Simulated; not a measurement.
# How the geometry moves the gap of GaAs (F-43m)

Wanted: the change of the gap of GaAs (F-43m) on relaxing cell and ions.

Program: an electronic-structure code. Level of theory: PBE, HSE06 and G0W0, plane waves, PAW. Results are calculated unless marked as measured.

**What was measured.**

- Gap 1.51 eV: band-edge emission energy from PL (direct gap at Gamma); photoluminescence, 633 nm excitation; 77 K; bulk crystal (MBE GaAs matrix around a thin InAs wetting layer on semi-insulating GaAs (100)) (“Photoluminescence of InAs/GaAs quantum dots under direct two-photon excitation”, 2020, pmc:7331710).

- Gap 1.418 ± 0.005 eV: direct gap E0 at Gamma from PR; modulated photoreflectance, low-field lineshape fit; 300 K; bulk crystal (semi-insulating GaAs(001) reference substrate) (“Evidence of valence band perturbations in GaAsN/GaAs(001): A combined variable-angle spectroscopic ellipsometry and modulated photoreflectance investigation”, 2008, arxiv:0805.2212).

- Gap 1.42 eV: band-edge photoluminescence emission energy of the GaAs substrate; time-integrated photoluminescence; 300 K; bulk crystal ((001) GaAs substrate beneath GaBiAs epilayers) (“Investigation of the anisotropic electron g factor as a probe of the electronic structure of GaBixAs1-x/GaAs epilayers”, 2014, arxiv:1409.8467).

- Gap 1.412 ± 0.01 eV: direct gap E0 at Gamma from ellipsometry; variable-angle spectroscopic ellipsometry, parametric critical-point fit; 300 K; bulk crystal (semi-insulating GaAs(001) reference substrate with native oxide) (“Evidence of valence band perturbations in GaAsN/GaAs(001): A combined variable-angle spectroscopic ellipsometry and modulated photoreflectance investigation”, 2008, arxiv:0805.2212).

## 1. Set-up

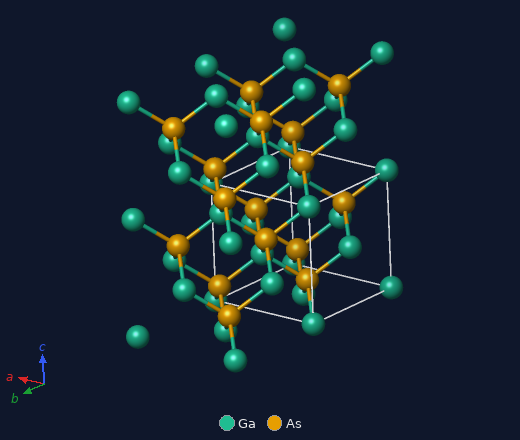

The starting structure, seen from a free direction (gallium teal, arsenic orange). 1×2×2 cells are drawn. This picture shows the conventional cell, with its axes. Bonds to atoms that aren't drawn are left out. Some periodic images of atoms are drawn too.

The cell and positions come from the Crystallography Open Database and are kept as given unless a step says otherwise. The default PAW set here is soft_2. Its files were made with PBE.

## 2. PBE bands at the given cell

Levels along a band path, at the cheap level, show where the edges lie and whether the meshes to come will hold them.

This step: DFT, PBE, plane waves, PAW.

The input, input.yaml:

```yaml
crystal:
  lattice:
    - [0.0, 2.82685, 2.82685]
    - [2.82685, 0.0, 2.82685]
    - [2.82685, 2.82685, 0.0]
  atoms:
    - { symbol: Ga, position: [0.0, 0.0, 0.0] }
    - { symbol: As, position: [0.25, 0.25, 0.25] }
kpoints:
  mp_grid: { grid: [8, 8, 8] }
  band_path:
    path:
      - [[0.0, 0.0, 0.0], [-0.5, -0.5, 0.0], [-0.375, -0.375, 0.25]]
      - [[-0.375, 0.0, 0.375], [0.0, 0.0, 0.0], [0.0, 0.0, 0.5], [-0.5, -0.25, 0.25], [-0.5, -0.5, 0.0]]
    npoints: 10
hamiltonian:
  xc: pbe
scf:
  occupations: { method: fermi_dirac, width: 0.02 }
  n_extra_bands: 4
output:
  eigenvalues: true
  write_density: true
  write_potential: true
  elf: true
  volumetric_format: npy
```

Run with:

```console
$ dft run input.yaml --threads 3 --pin off --max-ram 92160MiB --backend cuda --events-out ev --progress --plain --runs-dir out --devices 1 --max-vram 13GiB  # rebuilt from the run's record
```

Numbers of over 12 decimals in the logs are rounded to 6 here.

Output:

```text
scf.n_extra_bands = 4 over 14 filled bands (N_el = 28.0): the run solves 18 bands
GPUs: using 1 of 1 available (devices: 1).
Engine: dft, x86_64-unknown-linux-gnu
Pseudopotentials: kind: paw
Pseudopotential: Ga, paw, valence charge 13, recommended cutoff 420 eV (normal), Ga.paw
Pseudopotential: As, paw, valence charge 15, recommended cutoff 420 eV (normal), As.paw
Functional definition: PBE
  parameter kappa = 0.804
  parameter beta = 0.066725
  exchange = pbe_x(kappa = kappa, mu = beta*pi^2/3)
  correlation = pbe_c(beta = beta)
device memory: the entry about to start is reckoned to put 0.8 GiB on a device that reports 55.9 GiB free (of which the cap on the GPU budget leaves the run 13.0 GiB)
GPU FFT provider: cuFFT
GPU libraries: cuBLAS 13.8.2, cuFFT 12.4.0, cuSOLVER 12.3.4
Crystal: 2 atoms, lattice volume = 45.179 Å³
Basis set: ecut = 420 eV, 893 PW (Γ)
Bands: 18, of which v1, the nominal top of the filled ones, is band 14 counted from 1 (13 counted from 0)
Symmetry: 24 space group operations
Space group: F-43m (ITA 216), of the structure as read, at distance tolerance 3.6e-5 Å
k-points: 29 of 512 (time reversal used)
Non-local potential: Ga, projectors of the file, l = 0: 2, l = 1: 2, l = 2: 3, l = 3: 1
Non-local potential: As, projectors of the file, l = 0: 2, l = 1: 2, l = 2: 3, l = 3: 1
PAW form: soft (Blöchl's): semilocal exchange-correlation on the pseudo side does not see the compensation charge
PAW one-centre angular grid: Ga, 590 points (default); XC on 64 Gauss nodes
PAW one-centre angular grid: As, 590 points (default); XC on 64 Gauss nodes
Initial density: superposition of atomic densities (neutral atoms: chi_scale 0, normalization atom), corrected by the library's trained network
Initial wavefunctions: pseudopotential atomic-orbital guess
GPU buffer pool allocated for 19683 grid points (all kernels)
GPU transforms: local potential and band sums: pruned to the plane-wave sphere, on 25×27×27
Functional: x = pbe(κ = 0.804, μ = 0.219515), c = pbe(β = 0.066725)
SCF iter   1: F=—  HF=-8639.834829 eV  |F-HF|=—  |Δ(HF+E_count)|=         —  Δρ=1.79e-3  dr2=2.41e-3  ethr=1.77e-3  ⟨swp⟩=6.0  Hψ=2458  notcnv=0
preconditioner: auto → none  [insulator: Δε(μ)=0.507 eV  Ē_g=15.490 eV  σ=0.020 eV  W_gap=1.00  n_scr=14 (ndim 8)  ℏωp=23.4 eV  f_vac=0.086  D(μ)=0.00/eV (n_scr^D=0)  ε∞_Penn≈3.3]
SCF iter   2: F=—  HF=-8639.834011 eV  |F-HF|=—  |Δ(HF+E_count)|=   8.18e-4  Δρ=8.49e-4  dr2=2.93e-4  ethr=8.59e-6  ⟨swp⟩=2.0  Hψ=1131  notcnv=0
SCF iter   3: F=—  HF=-8639.833955 eV  |F-HF|=—  |Δ(HF+E_count)|=   5.62e-5  Δρ=2.59e-4  dr2=3.61e-5  ethr=1.05e-6  ⟨swp⟩=2.0  Hψ=831  notcnv=0
SCF iter   4: F=—  HF=-8639.834040 eV  |F-HF|=—  |Δ(HF+E_count)|=   8.50e-5  Δρ=1.34e-4  dr2=1.09e-5  ethr=1.29e-7  ⟨swp⟩=2.2  Hψ=754  notcnv=0
SCF iter   5: F=—  HF=-8639.834047 eV  |F-HF|=—  |Δ(HF+E_count)|=   7.34e-6  Δρ=3.78e-5  dr2=7.18e-7  ethr=3.91e-8  ⟨swp⟩=2.0  Hψ=638  notcnv=0
SCF iter   6: F=-8639.834048 eV  HF=-8639.834048 eV  |F-HF|=2.88e-9  |Δ(HF+E_count)|=   5.18e-7  Δρ=5.80e-6  dr2=2.20e-8  ethr=3.57e-10  ⟨swp⟩=4.0  Hψ=1935  notcnv=0
SCF 1 converged in 6 iterations: F = -8639.834048 eV  dr2 = 2.20e-8
[...]
device memory: the entry about to start is reckoned to put 1.0 GiB on a device that reports 55.8 GiB free (of which the cap on the GPU budget leaves the run 13.0 GiB)
NSCF: frozen V_eff on 62 k-points, pencils in batches of 32, up to order 80
SCF converged after 6 iterations
Free energy (F): -8639.834048 eV
Harris-Foulkes:  -8639.834048 eV  (|F-HF|=2.88e-9)
Internal energy: -8639.834048 eV  (E = F + TS)
E sigma→0 (E₀):  -8639.834048 eV
Fermi energy:    8.452878 eV
--- Per-component energies (eV) ---
  E_band       = -311.945886
  E_kinetic    = 219.488377
  E_local      = -3915.503600  (includes V_loc(G=0)·N_el)
  E_nonlocal   = -245.780639
  E_hartree    = 1973.459660
  E_xc         = -148.501260
  E_vxc        = -137.536837  (∫ρ·V_xc dr)
  E_paw        = -3824.268661  (= ΣΔE_a)
  E_vpaw       = -179.534134  (= ΣTr[D̂ρ^β])
  E_aug_tail   = -0.000138  (compensation charges beyond the density's cutoff)
  E_ewald      = -2698.727786
  E_smearing   = -0.000000  (= −TS)
  E_closure    = -0.000000  (closes the sum)
  Σ components = -8639.834048   (vs F -8639.834048, Δ=0.00e0)
--- Band table (eV; the first three rows and the last of 29) ---
  k-point 0: bands = [... 10 lower, -4.5435, 8.1841, 8.1841, 8.1841, 8.6996, 11.9233, 11.9233, 11.9233]
  k-point 1: bands = [... 10 lower, -4.3607, 6.2225, 7.9485, 7.9485, 9.7759, 12.2707, 12.2707, 12.3830]
  k-point 2: bands = [... 10 lower, -3.8508, 4.0492, 7.5071, 7.5071, 9.6371, 12.7887, 12.7887, 14.1408]
  k-point 28: bands = [... 10 lower, -1.9853, 1.5602, 4.6533, 4.8464, 12.8072, 12.9081, 13.5996, 14.2334]
```

Wall time 4.1 s (1 × NVIDIA H100 80GB HBM3 (shared by 6 runs) with 3 threads of AMD EPYC 7R13 (Zen 3), shared host); peak memory 0.92 GiB; 3.5 s of CPU time.

In the SCF lines HF is the Harris–Foulkes energy and dr2 the Hartree energy of the density residual, in eV; the loop may stop once dr2 is under the threshold and the program's other checks hold. Hψ counts applications of the Hamiltonian.

This step gave:

| Quantity | Value |
| --- | --- |
| filled bands | 14 |
| gap | 0.5155 eV |
| valence top at | Γ |
| conduction bottom at | Γ |
| least direct gap | 0.5155 eV |

The gap is direct, at Γ.

## 3. The relaxed cell

Cell and ions were relaxed with PBE; that run is not shown. It left this cell:

It takes space group F-43m (No. 216, cubic). Conventional cell: a = 5.744 Å, b = 5.744 Å, c = 5.744 Å, α = 90.00°, β = 90.00°, γ = 90.00°. Ga has 4 As at 2.49 Å nearest. Nearest to As lie 4 Ga at 2.49 Å. Farther neighbours are not listed.

## 4. PBE at the relaxed cell

The cell differs from the one that the last finished run ended in (a 3.998 → 4.062 Å, b 3.998 → 4.062 Å, c 3.998 → 4.062 Å).

input.yaml, the sections that differ from step 2:

```yaml
crystal:
  lattice:
    - [0.0, 2.8719809611, 2.8719809611]
    - [2.8719809611, 0.0, 2.8719809611]
    - [2.8719809611, 2.8719809611, 0.0]
  atoms:
    - { symbol: Ga, position: [0.0, 0.0, 0.0] }
    - { symbol: As, position: [0.25, 0.25, 0.25] }
output:
  eigenvalues: true
# kpoints, hamiltonian, scf: as in step 2
```

Output:

```text
[...]
GPUs: using 1 of 1 available (devices: 1).
[...]
GPU FFT provider: cuFFT
GPU libraries: cuBLAS 13.8.2, cuFFT 12.4.0, cuSOLVER 12.3.4
Crystal: 2 atoms, lattice volume = 47.378 Å³
Basis set: ecut = 420 eV, 941 PW (Γ)
Bands: 18, of which v1, the nominal top of the filled ones, is band 14 counted from 1 (13 counted from 0)
[... 1 set-up line as in the run before ...]
[...]
Fermi energy:    7.647381 eV
[...]
--- Band table (eV; the first three rows and the last of 29) ---
  k-point 0: bands = [... 10 lower, -4.8431, 7.5536, 7.5536, 7.5536, 7.7188, 11.2779, 11.2779, 11.2779]
  k-point 1: bands = [... 10 lower, -4.6731, 5.5609, 7.3352, 7.3352, 8.9216, 11.6047, 11.6047, 11.6628]
  k-point 2: bands = [... 10 lower, -4.1994, 3.5055, 6.9213, 6.9213, 8.8525, 12.1065, 12.1065, 13.2836]
  k-point 28: bands = [... 10 lower, -2.4990, 1.1254, 4.2408, 4.4321, 11.9536, 12.2515, 12.8157, 13.5807]
[key lines of the parts left out:]
SCF converged after 6 iterations
Free energy (F): -8639.855612 eV
```

Run time: 6.6 s. Hardware: 1 × NVIDIA H100 80GB HBM3 (shared by 6 runs) with 3 threads; peak memory 0.9 GiB; 3.7 s of CPU time.

This step gave:

| Property | Result |
| --- | --- |
| gap | 0.1652 eV |
| valence top at | Γ |
| conduction bottom at | Γ |
| least direct gap | 0.1652 eV |

The gap is direct, at Γ.

## 5. HSE06 at the relaxed cell

HSE06 mixes in a quarter of exact exchange at short range. Exchange couples all pairs of k points, which makes a full band path dear, so levels are read on the mesh and at chosen points.

This step: DFT, HSE06, plane waves, PAW.

input.yaml, the sections that differ from step 4:

```yaml
kpoints:
  mp_grid: { grid: [4, 4, 4] }
  band_path:
    path:
      - [0.0, 0.0, 0.0]
      - [-0.5, -0.5, 0.0]
      - [-0.375, -0.375, 0.25]
      - [-0.375, 0.0, 0.375]
      - [0.0, 0.0, 0.5]
      - [-0.5, -0.25, 0.25]
    npoints: 1
hamiltonian:
  xc: hse06
scf:
  occupations: { method: fixed }
  n_extra_bands: 4
# crystal, output: as in step 4
```

Output:

```text
[...]
GPUs: using 1 of 1 available (devices: 1).
[...]
davidson cushion auto → on  (no smearing: the cushion is to keep the highest requested band from converging to the state above it; pin scf.eigensolver.cushion to override)
[...]
GPU FFT provider: cuFFT
GPU libraries: cuBLAS 13.8.2, cuFFT 12.4.0, cuSOLVER 12.3.4
Crystal: 2 atoms, lattice volume = 47.378 Å³
Basis set: ecut = 420 eV, 941 PW (Γ)
[...]
E sigma→0 (E₀):  -8641.445039 eV
Fermi energy:    7.167485 eV
[...]
--- Band table (eV; the first three rows and the last of 8) ---
  k-point 0: bands = [... 10 lower, -6.4086, 7.1675, 7.1675, 7.1675, 8.2408, 11.6827, 11.6827, 11.6827]
  k-point 1: bands = [... 10 lower, -5.7087, 2.8881, 6.4917, 6.4917, 9.2678, 12.5627, 12.5627, 13.8623]
  k-point 2: bands = [... 10 lower, -4.6283, 0.2361, 6.0083, 6.0083, 8.8062, 12.6027, 12.6027, 15.7571]
  k-point 7: bands = [... 10 lower, -3.8156, 0.2147, 3.5779, 3.8072, 12.5665, 12.5999, 13.3906, 14.0018]
[key lines of the parts left out:]
Free energy (F): -8641.445039 eV
```

The job ended after 8.4 s (1 × NVIDIA H100 80GB HBM3 (shared by 6 runs) with 3 threads; peak memory 1.1 GiB; 11 s of CPU time).

Numbers from this step:

```
gap                  : 1.073 eV
valence top at       : Γ
conduction bottom at : Γ
least direct gap     : 1.073 eV
```

The gap stands +0.91 eV against PBE.

## 6. G0W0 at the relaxed cell

G0W0 replaces the xc potential by the self-energy, built once from these orbitals. Only a window of levels is corrected, while the sums run over the empty bands that the input names.

This step: G0W0 on PBE, plane waves, PAW.

The input, input.yaml:

```yaml
crystal:
  lattice:
    - [0.0, 2.8719809611, 2.8719809611]
    - [2.8719809611, 0.0, 2.8719809611]
    - [2.8719809611, 2.8719809611, 0.0]
  atoms:
    - { symbol: Ga, position: [0.0, 0.0, 0.0] }
    - { symbol: As, position: [0.25, 0.25, 0.25] }
kpoints:
  mp_grid: { grid: [6, 6, 6] }
hamiltonian:
  xc: pbe
scf:
  occupations: { method: fixed }
gw:
  n_empty_bands: 141
  ecut_chi: 120
  qp_bands: [v2, c2]
  qp_kpoints: band_edges
  screening: { model: contour_deformation }
```

Output:

```text
GPUs: using 1 of 1 available (devices: 1).
[...]
GPU FFT provider: cuFFT
GPU libraries: cuBLAS 13.8.2, cuFFT 12.4.0, cuSOLVER 12.3.4
Crystal: 2 atoms, lattice volume = 47.378 Å³
Basis set: ecut = 420 eV, 941 PW (Γ)
Bands: 18, of which v1, the nominal top of the filled ones, is band 14 counted from 1 (13 counted from 0)
[... 1 set-up line as in the run before ...]
[...]
k-points: 16 of 216 (time reversal used)
[...]
1    16     11.7964    -7.7780    -4.4697   -12.2820  0.7375    11.8307    11.8307  root
[...]
12    13      5.0465   -15.4268     2.0502   -12.8414  0.7187     4.4934     4.5113  root
    12    14      5.0465   -15.4268     2.0502   -12.8414  0.7187     4.4934     4.5113  root
    12    15      9.1137    -6.6400    -3.7291   -10.1990  0.7685     8.9445     8.9436  root
    12    16      9.2401    -8.0879    -3.7456   -11.7815  0.7613     9.1883     9.1881  root
[key lines of the parts left out:]
SCF converged after 6 iterations
Free energy (F): -8639.835380 eV
Fermi energy:    7.561291 eV
```

Elapsed: 14 s, on 1 × NVIDIA H100 80GB HBM3 (shared by 6 runs) with 3 threads; peak memory 1.2 GiB; 21 s of CPU time.

This step gave:

- bands summed: 155
- RPA ε∞ on this mesh (eigenvalues): 995.2, 995.2, 995.2
- plane waves in the screening matrix: 137
- G0W0 gap on the mesh: 0.8716 eV
- k of the valence top: 0, 0, 0
- k of the conduction bottom: 0, 0, 0
- starting gap on the mesh: 0.1627 eV
- least direct G0W0 gap on the computed points: 0.8716 eV

The gap on the mesh goes from 0.16 eV to 0.87 eV, a correction of +0.71 eV. Between the two edge states, bare exchange in place of the xc potential would open the gap by 5.27 eV, and correlation takes back 4.56 eV.

## 7. G0W0 at the given cell

input.yaml, the sections that differ from step 6:

```yaml
crystal:
  lattice:
    - [0.0, 2.82685, 2.82685]
    - [2.82685, 0.0, 2.82685]
    - [2.82685, 2.82685, 0.0]
  atoms:
    - { symbol: Ga, position: [0.0, 0.0, 0.0] }
    - { symbol: As, position: [0.25, 0.25, 0.25] }
gw:
  n_empty_bands: 134
  ecut_chi: 120
  qp_bands: [v2, c2]
  qp_kpoints: band_edges
  screening: { model: contour_deformation }
# kpoints, hamiltonian, scf: as in step 6
```

Output:

```text
GPUs: using 1 of 1 available (devices: 1).
[...]
GPU FFT provider: cuFFT
GPU libraries: cuBLAS 13.8.2, cuFFT 12.4.0, cuSOLVER 12.3.4
Crystal: 2 atoms, lattice volume = 45.179 Å³
Basis set: ecut = 420 eV, 893 PW (Γ)
Bands: 18, of which v1, the nominal top of the filled ones, is band 14 counted from 1 (13 counted from 0)
[... 1 set-up line as in the run before ...]
[...]
k-points: 16 of 216 (time reversal used)
[...]
6    14      6.5528   -15.9867     1.6614   -13.7997  0.7355     6.0006     6.0272  root ?
[...]
12    13      5.5145   -15.6699     2.0960   -13.0179  0.7207     4.9302     4.9584  root
    12    14      5.5145   -15.6699     2.0960   -13.0179  0.7207     4.9302     4.9584  root
    12    15      9.6578    -6.8746    -3.7199   -10.4497  0.7674     9.5139     9.5130  root
    12    16      9.8514    -8.1811    -3.7554   -11.9064  0.7615     9.8214     9.8213  root
[key lines of the parts left out:]
SCF converged after 6 iterations
Free energy (F): -8639.814013 eV
Fermi energy:    8.191395 eV
```

It took 11 s on 1 × NVIDIA H100 80GB HBM3 (shared by 6 runs) with 3 threads; peak memory 1.2 GiB; 15 s of CPU time.

This step gave:

```yaml
bands_summed: 148
rpa_eps_infinity_on_this_mesh_eigenvalues: 50.64, 50.64, 50.64
plane_waves_in_the_screening_matrix: 137
g0w0_gap_on_the_mesh: 1.281 eV
k_of_the_valence_top: 0, 0, 0
k_of_the_conduction_bottom: 0, 0, 0
starting_gap_on_the_mesh: 0.5135 eV
least_direct_g0w0_gap_on_the_computed_points: 1.281 eV
```

The gap on the mesh goes from 0.51 eV to 1.28 eV, a correction of +0.77 eV. Between the two edge states, bare exchange in place of the xc potential would open the gap by 5.56 eV, and correlation takes back 4.79 eV.

## 8. Together

G0W0 rows are gaps on the mesh, lowered by the amount that the mesh misses the start's edges, a rough step that assumes the same correction there.

```tsv
level	given cell (eV)	relaxed cell (eV)	change (eV)
PBE	0.52	0.17	−0.35
HSE06	-	1.07	-
G0W0@PBE	1.28	0.87	−0.41
```

## 9. Summary of results

| Property | Result |
| --- | --- |
| volume change | +4.9 % |
| PBE, given cell | 0.52 eV |
| PBE, relaxed cell | 0.17 eV |
| HSE06, relaxed cell | 1.07 eV |
| G0W0@PBE, relaxed cell | 0.87 eV |
| G0W0@PBE, given cell | 1.28 eV |
| known limits | not at the basis limit; mesh may overstate the screening; no spin-orbit coupling; coarse k mesh |

What this shows: Relaxation changes the volume by +4.9 % and the gap by −0.35 eV (PBE) and −0.41 eV (G0W0@PBE). Bands and cutoff are finite, so the gap is not at the basis limit. The miss can reach some tenths of an eV and take either sign; the mesh is an error of its own. The 6×6×6 mesh is coarse for this cell (its supercell is 24 Å along the shortest edge). The RPA ε∞ on it, from the PBE start, is 50.64; such meshes misread the long-range screening, most where the gap is narrow. The RPA ε∞ on this mesh reaches over 25; with a narrow direct gap a coarse mesh can overstate it, and the correction is then too small. The many-body steps are scalar-relativistic: spin-orbit coupling is not in them.

[Paths, hosts, dates, memory and timing lines, banners, echoed tables and standing remarks are left out of the program output.]

[Logs are printed without paths, hosts, clocks, repeated set-up lines and the standing remarks that a program may print on its own settings, such as how far it seeks lower states.]

[Runs of the session that timed out or met a known fault of the program may be left out.]

[Cells called generated may have been cut or substituted from an entry of the Crystallography Open Database or the Materials Project.]

[Hosts, paths, dates, database ids (printed as entryN), source tags and the programs' standing remarks are cut or masked in the printed files.]
